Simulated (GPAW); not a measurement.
## Se K-edge XANES of MgSe (F-43m)

What does one-electron theory with a core hole give for the Se K edge of MgSe (F-43m)?

Calculated with GPAW 26.7.0; X-ray absorption from dipole matrix elements to empty bands, plane-wave PAW LDA.

### Step 1. Set-up

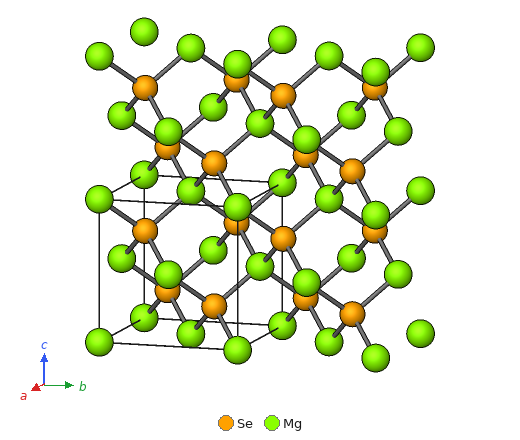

The cell as given, slightly off an axis (selenium orange, magnesium green). 1×2×2 cells are drawn. This picture shows the conventional cell, with its axes. Bonds to atoms that aren't drawn are left out. Some periodic images of atoms are drawn too.

Coordinates:

```cif
data_structure
_symmetry_space_group_name_H-M 'F-43m'
_symmetry_Int_Tables_number 216
_cell_length_a 5.9379
_cell_length_b 5.9379
_cell_length_c 5.9379
_cell_angle_alpha 90.000
_cell_angle_beta 90.000
_cell_angle_gamma 90.000
_cell_volume 209.36
loop_
_atom_site_label
_atom_site_type_symbol
_atom_site_symmetry_multiplicity
_atom_site_Wyckoff_symbol
_atom_site_fract_x
_atom_site_fract_y
_atom_site_fract_z
_atom_site_occupancy
Se1 Se 4 c 0.25000 0.25000 0.25000 1
Mg1 Mg 4 a 0.00000 0.00000 0.00000 1
```

### Step 2. Ground state of the crystal

The ground state comes first: it tells whether the system has a gap, which decides how the excited electron is treated.

scf.py

```python
import numpy as np
from ase import Atoms
from ase.parallel import parprint, paropen
from gpaw import GPAW, PW, FermiDirac, Mixer, MixerDif, setup_paths
from gpaw.test import gen
setup_paths.insert(0, '.')
gen('Se', name='nch1s', xcname='LDA', corehole=(1, 0, 0), write_xml=True)
from gpaw.mpi import world
world.barrier()

atoms = Atoms('SeMg',
    cell=[[0, 2.96892769, 2.96892769],
     [2.96892769, 0, 2.96892769],
     [2.96892769, 2.96892769, 0]],
    scaled_positions=[[0.75, 0.75, 0.75],
     [0, 0, 0]],
    pbc=True)
atoms.calc = calc = GPAW(legacy_gpaw=True, mode=PW(430), xc='LDA', setups={0: 'nch1s'},
    kpts={'size': (7, 7, 7), 'gamma': True}, occupations=FermiDirac(0.05),
    charge=0, mixer=Mixer(0.1, 5, 50), maxiter=150,
    convergence={'density': 0.0001}, txt='scf.txt')
energy = atoms.get_potential_energy() + calc.get_reference_energy()
ef = calc.get_fermi_level()
out = dict(energy=energy, fermi=ef, forces=atoms.get_forces().tolist())
parprint(f'all-electron energy {energy:.4f} eV, Fermi level {ef:.4f} eV')
ev = np.array([[calc.get_eigenvalues(k, s) for k in range(len(calc.get_ibz_k_points()))] for s in range(calc.get_number_of_spins())])
out['homo'], out['lumo'], out['counts'] = ev[ev < ef].max(), ev[ev > ef].min(), sorted(set((ev < ef).sum((0, 2)).tolist()))
out['filled'] = (ev[:, 0] < ef).sum(1).tolist()
import json
with paropen('out.json', 'w') as f:
    json.dump(out, f)
```

Command:

```
$ OMP_NUM_THREADS=1 mpirun -n 4 gpaw python scf.py
```

Numbers of over 12 decimals in the logs are rounded to 6 here.

The program printed:

```text
Input parameters:
  convergence: {density: 0.0001}
  kpts: {gamma: True,
         size: (7, 7, 7)}
  maxiter: 150
  mixer: {backend: pulay,
          beta: 0.1,
          method: separate,
          nmaxold: 5,
          weight: 50}
  mode: {ecut: 430.0,
         name: pw}
  occupations: {fixmagmom: False,
                name: fermi-dirac,
                width: 0.05}
  setups: {0: nch1s}

Initialize ...

[... PAW data sets ...]

Reference energy: -71444.403651  # eV

Spin-paired calculation

[... convergence settings ...]
Symmetries present (total): 24
  [... symmetry matrices ...]

343 k-points: 7 x 7 x 7 Monkhorst-Pack grid
20 k-points in the irreducible part of the Brillouin zone
       k-points in crystal coordinates                weights
   0:     0.00000000    0.00000000    0.00000000          1/343
   1:     0.14285714    0.14285714    0.00000000          6/343
   2:     0.14285714    0.14285714    0.14285714          8/343
   3:     0.28571429    0.14285714    0.14285714         12/343
   4:     0.28571429    0.28571429    0.00000000          6/343
   5:     0.28571429    0.28571429    0.14285714         24/343
   6:     0.28571429    0.28571429    0.28571429          8/343
   7:     0.42857143   -0.28571429   -0.28571429         12/343
   8:     0.42857143    0.28571429   -0.42857143         48/343
   9:     0.42857143    0.28571429   -0.28571429         24/343
          ...
  19:     0.42857143    0.42857143    0.42857143          8/343

Wave functions: Plane wave expansion
  Cutoff energy: 430.000 eV
  Number of coefficients (min, max): 1046, 1073
  Pulay-stress correction: 0.000000 eV/Ang^3 (de/decut=0.000000)
  Using FFTW library
  Wavefunction extrapolation:
    Improved wavefunction reuse through dual PAW basis

Occupation numbers: Fermi-Dirac:
  width: 0.0500  # eV

Eigensolver
   Davidson(niter=2)

Densities:
  Coarse grid: 21*21*21 grid
  Fine grid: 42*42*42 grid
  Total Charge: 0.000000

Density mixing:
  Method: separate
  Backend: pulay
  Linear mixing parameter: 0.1
  old densities: 5
  Width of damping distribution: 1.1
  Damping of long wavelength oscillations: 50

[... Hamiltonian set-up ...]
Number of atoms: 2
Number of atomic orbitals: 12
Number of bands in calculation: 12
Number of valence electrons: 16
Bands to converge: occupied

... initialized

Initializing position-dependent things.

Density initialized from atomic densities
Creating initial wave functions:
  12 bands from LCAO basis set

                     Se

       Mg

Atomic positions and initial magnetic moments

Positions:
   0 Se     4.453392    4.453392    4.453392    ( 0.0000,  0.0000,  0.0000)
   1 Mg     0.000000    0.000000    0.000000    ( 0.0000,  0.0000,  0.0000)

Unit cell:
           periodic     x           y           z      points  spacing
  1. axis:    yes    0.000000    2.968928    2.968928    21     0.1632
  2. axis:    yes    2.968928    0.000000    2.968928    21     0.1632
  3. axis:    yes    2.968928    2.968928    0.000000    21     0.1632

  Lengths:   4.198698   4.198698   4.198698
  Angles:   60.000000  60.000000  60.000000

Effective grid spacing dv^(1/3) = 0.1781

iter:   1    -8.799699
iter:   2    -8.688584   -1.11  -1.11
iter:   3    -8.490610   -1.27  -1.19
iter:   4    -8.489193   -2.20  -1.58
iter:   5    -8.487245c  -2.85  -1.76
iter:   6    -8.486891c  -3.49  -2.67
iter:   7    -8.486959c  -4.41  -3.10
iter:   8    -8.486828c  -4.85  -2.92
iter:   9    -8.486828c  -5.70  -3.81
iter:  10    -8.486830c  -6.09  -3.76
iter:  11    -8.486828c  -6.57  -3.91
iter:  12    -8.486828c  -7.02  -4.45c
iter:  13    -8.486828c  -7.36  -4.45c
iter:  14    -8.486828c  -7.62c -4.41c

Converged after 14 iterations.

Dipole moment: (3.163825, 3.163825, 3.163825) |e|*Ang

Energy contributions relative to reference atoms: (reference = -71444.403651)

Kinetic:         +9.743233
Potential:       -8.797792
External:        +0.000000
XC:              -9.314772
Entropy (-ST):   -0.000000
Local:           -0.117497
SIC:             +0.000000
--------------------------
Free energy:     -8.486828
Extrapolated:    -8.486828

Showing only first 2 kpts
 Kpt  Band  Eigenvalues  Occupancy
  0     6      1.78641    2.00000
  0     7      1.78641    2.00000
  0     8      4.19865    0.00000
  0     9      8.80263    0.00000

  1     6      1.52793    2.00000
  1     7      1.52793    2.00000
  1     8      5.46540    0.00000
  1     9      8.06035    0.00000

Fermi level: 2.77954

Gap: 2.412 eV
Transition (v -> c):
  (s=0, k=0, n=7, [0.00, 0.00, 0.00]) -> (s=0, k=0, n=8, [0.00, 0.00, 0.00])
No difference between direct/indirect transitions

Forces in eV/Ang:
  0 Se   -0.00000    0.00000    0.00000
  1 Mg   -0.00000    0.00000    0.00000
Scalar-relativistic atomic LDA calculation for Se (Selenium, Z=34)
Core hole in 1s state (1s occupation: 2.0)
600 radial gridpoints.
|------------------------------------------------|
|------------------------------------------------|
[... the atom generator's iteration count ...]

Energy contributions:
-------------------------
Kinetic:    +2473.673807
XC:           -84.568572
Potential:  -4815.191637
-------------------------
Total:      -2426.086403

state      eigenvalue         ekin         rmax
-----------------------------------------------
1s^2.0 :  -458.454063   585.610500        0.029
2s^2.0 :   -58.944272   113.958427        0.165
2p^6.0 :   -51.926385   111.024402        0.132
3s^2.0 :    -7.811225    26.858720        0.503
3p^6.0 :    -5.612216    24.321149        0.500
3d^10.0:    -1.962010    19.216000        0.451
4s^2.0 :    -0.642093     3.714776        1.502
4p^4.0 :    -0.244602     2.288913        1.798
-----------------------------------------------
(units: Bohr and Hartree)

Generating PAW setup
Kinetic energy of the core from tauc = 2487.595922
Cutoffs:
rc(s)=1.600
rc(p)=1.900
rc(d)=1.600
rc(vbar)=1.440
rc(comp)=1.600
rc(nct)=1.900

Kinetic energy of the core states: 2457.088603
Charge: 0.0
Core electrons: 28.0
Valence electrons: 6.0
Pseudo-core charge: 1.089569
Shape function alpha=3.906
Pseudo-electron charge 7.390631
state    eigenvalue         norm
--------------------------------
4s(2) :    -0.642093     1.095786
*s    :     0.357907
4p(4) :    -0.244602     1.027373
*p    :     0.755398
*d    :     0.000000
--------------------------------

Diagonalizing with gridspacing h=0.050

state   all-electron     PAW
-------------------------------
4s:      -0.642093    -0.642657
4p:      -0.244602    -0.244988
*d:                    0.040490
*f:                    0.073581
-------------------------------
all-electron energy -71452.8905 eV, Fermi level 2.7795 eV
```

Wall time 3.9 s (4 MPI ranks of Arm Neoverse V2, shared host); peak memory 0.16 GiB; 15 s of CPU time.

The mesh shows a gap of 2.41 eV, so the hole is first treated in a charged cell, without the excited electron.

### Step 3. Spectrum without a core hole, Se atom 1

Without a hole the spectrum is the empty density of states of the right symmetry on the absorber, weighted by matrix elements. It needs only the small cell and serves as the baseline. The data set with a hole of occupation 0 only carries the core orbital.

The absorber has 4 Mg at 2.57 Å (tetrahedral, site symmetry -43m).

xas.py

```python
import numpy as np
from ase import Atoms
from ase.parallel import parprint, paropen
from gpaw import GPAW, PW, FermiDirac, Mixer, MixerDif, setup_paths
from gpaw.test import gen
setup_paths.insert(0, '.')
gen('Se', name='nch1s', xcname='LDA', corehole=(1, 0, 0), write_xml=True)
from gpaw.mpi import world
world.barrier()

atoms = Atoms('SeMg',
    cell=[[0, 2.96892769, 2.96892769],
     [2.96892769, 0, 2.96892769],
     [2.96892769, 2.96892769, 0]],
    scaled_positions=[[0.75, 0.75, 0.75],
     [0, 0, 0]],
    pbc=True)
atoms.calc = calc = GPAW(legacy_gpaw=True, mode=PW(430), xc='LDA', setups={0: 'nch1s'},
    kpts={'size': (7, 7, 7), 'gamma': True}, occupations=FermiDirac(0.02),
    charge=0, mixer=Mixer(0.1, 5, 50), maxiter=150,
    convergence={'density': 0.0001}, txt='scf.txt')
energy = atoms.get_potential_energy() + calc.get_reference_energy()
ef = calc.get_fermi_level()
out = dict(energy=energy, fermi=ef, forces=atoms.get_forces().tolist())
parprint(f'all-electron energy {energy:.4f} eV, Fermi level {ef:.4f} eV')
ev = np.array([[calc.get_eigenvalues(k, s) for k in range(len(calc.get_ibz_k_points()))] for s in range(calc.get_number_of_spins())])
out['homo'], out['lumo'], out['counts'] = ev[ev < ef].max(), ev[ev > ef].min(), sorted(set((ev < ef).sum((0, 2)).tolist()))
out['filled'] = (ev[:, 0] < ef).sum(1).tolist()

from ase.units import Ha
from gpaw.xas import dipole_matrix_elements
nb = int(calc.get_number_of_electrons() / 2) + 34
top = nb
nscf = calc.fixed_density(kpts={'size': (4, 4, 4), 'gamma': True},
    convergence={'eigenstates': 1.0}, txt='nscf.txt')
nscf.diagonalize_full_hamiltonian(nbands=nb)
cell = atoms.cell.array
ops = [cell.T @ U.T @ np.linalg.inv(cell.T) for U in nscf.wfs.kd.symmetry.op_scc]
filled = [8]  # bands filled in the ground state, by spin
E = np.arange(-25, 34, 0.1)
fwhm = np.interp(E, [4, 25], [2.33, 3.5])
Y, X, zero, highest = 0, 0, 1e9, 1e9
for spin in range(nscf.get_number_of_spins()):
    wfs = nscf.wfs
    A = dipole_matrix_elements(wfs.setups[0])
    eps = np.zeros((wfs.kd.nibzkpts, nb))
    d = np.zeros((3, A.shape[1], wfs.kd.nibzkpts, nb), complex)
    for kpt in wfs.kpt_u:
        if kpt.s == spin and 0 in kpt.P_ani:
            eps[kpt.k] = kpt.eps_n * Ha
            d[:, :, kpt.k] = (kpt.weight * wfs.nspins / 2) ** 0.5 * np.inner(A, kpt.P_ani[0])
    world.sum(eps)
    world.sum(d)
    T = np.einsum('amkn,bmkn->abkn', d, d.conj()).real
    T = sum(np.einsum('ai,ijkn,bj->abkn', R, T, R) for R in ops) / len(ops)
    empty = np.ones_like(eps, bool) & (np.arange(nb) >= filled[spin])
    zero, highest = min(zero, eps[empty].min()), min(highest, eps[:, top - 1].min())
    lines = [(eps, T, empty)] if spin == 0 else lines + [(eps, T, empty)]
for eps, T, empty in lines:
    f = np.einsum('aakn->akn', T).reshape(3, -1)
    x = eps.ravel() - zero
    w = np.interp(x, E, fwhm) / 2.35482
    g = np.exp(-0.5 * ((E[:, None] - x) / w) ** 2) / (w * (2 * np.pi) ** 0.5)
    Y = Y + (f * empty.ravel()) @ g.T
    X = X + (f * ~empty.ravel()) @ g.T
out.update(E=E.round(2).tolist(), xas=Y.tolist(), xes=X.tolist(), zero=zero, valid=highest - zero, nk=len(eps), nb=nb)
for i in range(0, len(E), 10):
    parprint(f'{E[i]:7.2f}', *(f'{v:10.3e}' for v in Y[:, i]))
import json
with paropen('out.json', 'w') as f:
    json.dump(out, f)
```

Command:

```
$ OMP_NUM_THREADS=1 mpirun -n 4 gpaw python xas.py
```

The program printed:

```text
Input parameters:
  convergence: {density: 0.0001}
  kpts: {gamma: True,
         size: (7, 7, 7)}
  maxiter: 150
  mixer: {backend: pulay,
          beta: 0.1,
          method: separate,
          nmaxold: 5,
          weight: 50}
  mode: {ecut: 430.0,
         name: pw}
  occupations: {fixmagmom: False,
                name: fermi-dirac,
                width: 0.02}
  setups: {0: nch1s}

Initialize ...

[...]
*p    :     0.755398
*d    :     0.000000
--------------------------------

Diagonalizing with gridspacing h=0.050

state   all-electron     PAW
-------------------------------
4s:      -0.642093    -0.642657
4p:      -0.244602    -0.244988
*d:                    0.040490
*f:                    0.073581
-------------------------------
all-electron energy -71452.8905 eV, Fermi level 2.4795 eV
[...]
32.00  9.816e-08  9.816e-08  9.816e-08
  33.00  9.349e-08  9.349e-08  9.349e-08
[key lines of the parts left out:]
Converged after 14 iterations.
Dipole moment: (3.163825, 3.163825, 3.163825) |e|*Ang
Free energy:     -8.486828
Fermi level: 2.47954
```

Elapsed: 9.6 s, on 4 MPI ranks; peak memory 0.29 GiB; 38 s of CPU time.

The Se K spectrum, Se atom 1, no core hole (energy from the lowest empty level; intensity scaled to a mean of 1 over the first 20 eV):

```csv
E (eV),intensity
-2.0,0.00
-0.5,0.01
1.0,0.19
2.5,0.70
4.0,1.56
5.5,1.47
7.0,0.95
8.5,1.25
10.0,1.02
11.5,0.84
13.0,0.54
14.5,0.96
16.0,1.74
17.5,1.30
19.0,0.62
20.5,0.63
22.0,1.18
23.5,1.49
25.0,1.13
26.5,0.59
28.0,0.33
29.5,0.49
31.0,0.84
```

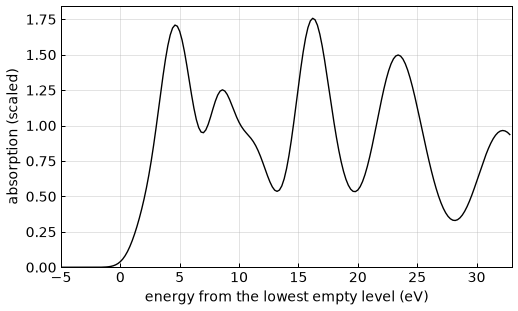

The Se K edge, Se atom 1, no core hole: main maxima at 4.6, 16.2 and 23.4 eV.

Main maxima below 30 eV (height): 4.6 eV (1.71), 8.6 eV (1.25), 16.2 eV (1.76) and 23.4 eV (1.50). A K edge sees empty p states on the absorber.

The same matrix elements for filled bands give the Se K emission of Se atom 1 (ground-state approximation; energy from the lowest empty level, largest value 1):

```csv
E (eV),emission
-24.0,0.00
-22.5,0.00
-21.0,0.00
-19.5,0.00
-18.0,0.00
-16.5,0.00
-15.0,0.00
-13.5,0.00
-12.0,0.00
-10.5,0.00
-9.0,0.00
-7.5,0.02
-6.0,0.25
-4.5,0.77
-3.0,0.95
-1.5,0.28
0.0,0.01
1.5,0.00
3.0,0.00
```

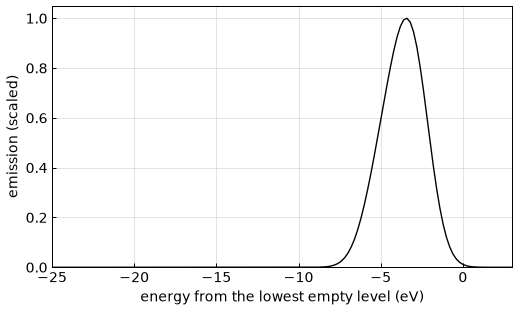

X-ray emission from the filled bands.

Emission maxima: -3.4 eV (1.00).

### Step 4. Reference energy of the supercell

The photon energy needs a difference of total energies, so the cell and mesh of the coming hole run are first run without a hole.

scf.py, as its differences from that of step 2:

```diff
@@ -10,11 +10,21 @@
 
-atoms = Atoms('SeMg',
-    cell=[[0, 2.96892769, 2.96892769],
-     [2.96892769, 0, 2.96892769],
-     [2.96892769, 2.96892769, 0]],
-    scaled_positions=[[0.75, 0.75, 0.75],
-     [0, 0, 0]],
+atoms = Atoms('Se6Mg6',
+    cell=[[-5.93785539, -2.96892769, -2.96892769],
+     [5.93785539, -2.96892769, -2.96892769],
+     [-2.96892769, -5.93785539, 2.96892769]],
+    scaled_positions=[[0.875, 0.625, 0],
+     [0.375, 0.125, 0],
+     [0.20833333, 0.625, 0.33333333],
+     [0.70833333, 0.125, 0.33333333],
+     [0.54166667, 0.625, 0.66666667],
+     [0.04166667, 0.125, 0.66666667],
+     [0, 0, 0],
+     [0.5, 0.5, 0],
+     [0.33333333, 0, 0.33333333],
+     [0.83333333, 0.5, 0.33333333],
+     [0.66666667, 0, 0.66666667],
+     [0.16666667, 0.5, 0.66666667]],
     pbc=True)
 atoms.calc = calc = GPAW(legacy_gpaw=True, mode=PW(430), xc='LDA', setups={0: 'nch1s'},
-    kpts={'size': (7, 7, 7), 'gamma': True}, occupations=FermiDirac(0.05),
+    kpts={'size': (2, 2, 2), 'gamma': True}, occupations=FermiDirac(0.02),
     charge=0, mixer=Mixer(0.1, 5, 50), maxiter=150,
```

Command:

```
$ OMP_NUM_THREADS=1 mpirun -n 4 gpaw python scf.py
```

The program printed:

```text
Input parameters:
  convergence: {density: 0.0001}
  kpts: {gamma: True,
         size: (2, 2, 2)}
  maxiter: 150
  mixer: {backend: pulay,
          beta: 0.1,
          method: separate,
          nmaxold: 5,
          weight: 50}
  mode: {ecut: 430.0,
         name: pw}
  occupations: {fixmagmom: False,
                name: fermi-dirac,
                width: 0.02}
  setups: {0: nch1s}

Initialize ...

[...]
4s(2) :    -0.642093     1.095786
*s    :     0.357907
4p(4) :    -0.244602     1.027373
*p    :     0.755398
*d    :     0.000000
--------------------------------

Diagonalizing with gridspacing h=0.050

state   all-electron     PAW
-------------------------------
4s:      -0.642093    -0.642657
4p:      -0.244602    -0.244988
*d:                    0.040490
*f:                    0.073581
-------------------------------
all-electron energy -428717.2534 eV, Fermi level 2.4795 eV
[key lines of the parts left out:]
Converged after 16 iterations.
Dipole moment: (-2.435839, 8.259241, 8.259242) |e|*Ang
Free energy:    -50.831454
Fermi level: 2.47953
```

It took 22 s on 4 MPI ranks; peak memory 0.28 GiB.

Reference energy: -428717.253 eV with the cores included.

(Continued in part 2 of 2.)

[Banner, clock and machine lines of the logs are left out without a mark of their own.]

[Logs are printed without paths, hosts, clocks, repeated set-up lines and the standing remarks that a program may print on its own settings, such as how far it seeks lower states.]

[Hosts, paths, dates, database ids (printed as entryN), source tags and the programs' standing remarks are cut or masked in the printed files.]

[Lists of maxima count a maximum above −3 eV only where it reaches 4 % of the highest in the window and stands out from its surroundings by 2 % of it (1.5 % where it reaches 55 %); shoulders and weaker maxima are passed over, and of the rest the first, up to two pre-edge ones and the few strongest are named.]
